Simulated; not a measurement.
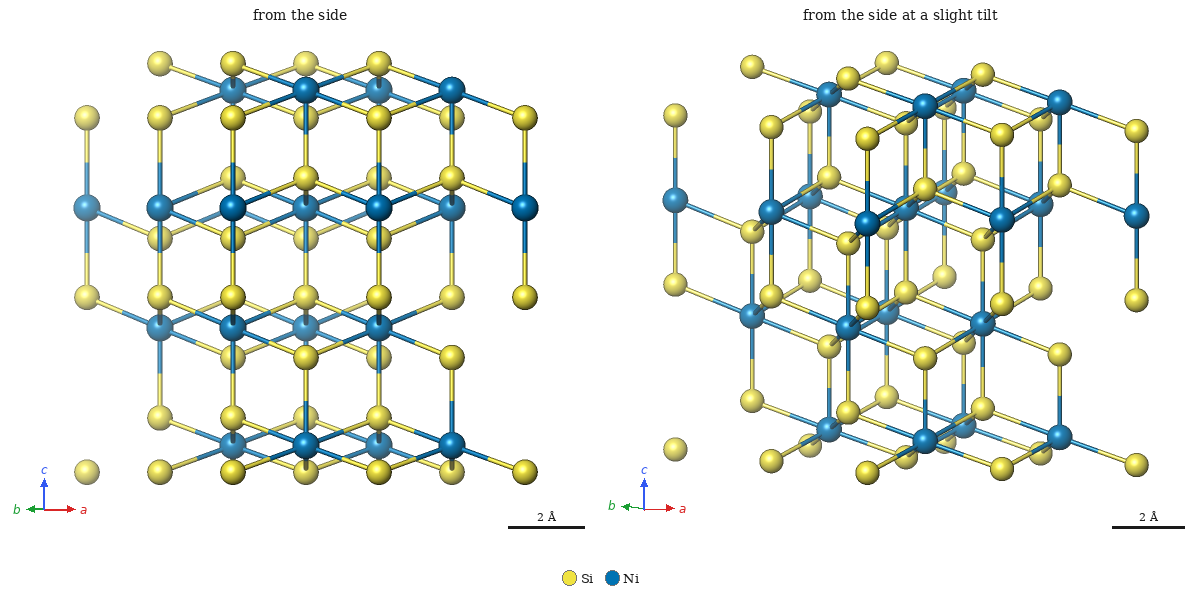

A ball-and-stick picture of a periodic slab, seen from the side and from the side at a slight tilt. The surface normal points up in side views; the vacuum is left out. 2×2 cells are drawn in the plane, with atoms at the edges repeated.

The cell holds 8 Si, 4 Ni. The slab was cut from bulk Si2Ni (Fm-3m).

> Name the terminations.

The top face ends in Si, the bottom face in Si. The two faces are alike.

> Give the thickness from the bottom atom to the top atom.

About 11 Å from the lowest to the highest atom.

> Name the atomic layers in order from the top face down.

Twelve planes: Si / Ni / Si / Si / Ni / Si / Si / Ni / Si / Si / Ni / Si.

> Which (hkl) is this?

(1 1 1).

Computational set-up: DFT PBE, scalar-relativistic, plane waves, PAW, plane-wave cutoff 420 eV, k-points on a 9×9×1 grid, Gaussian smearing of 0.1 eV, no spin polarisation (a spin-restricted run, not always the ground state).

> Work functions?

4.55 eV on both faces.

Origin of the cell: a structure based on an entry of the Materials Project, from which, or from its relaxed cell, a slab was cut. The atoms were relaxed in a fixed cell with the program, DFT PBE, scalar-relativistic, plane waves, PAW.

Run time: the PBE relaxation behind this (12 atoms in its input) took 43 s of wall time on 4 threads of Arm Neoverse V1, with a peak memory of 0.87 GiB. Launch command: `dft run input.yaml --threads 4 --pin off --max-ram 8192MiB --backend cpu --events-out ev --progress --plain --runs-dir out`. The host was shared with other jobs. The program was a development build.
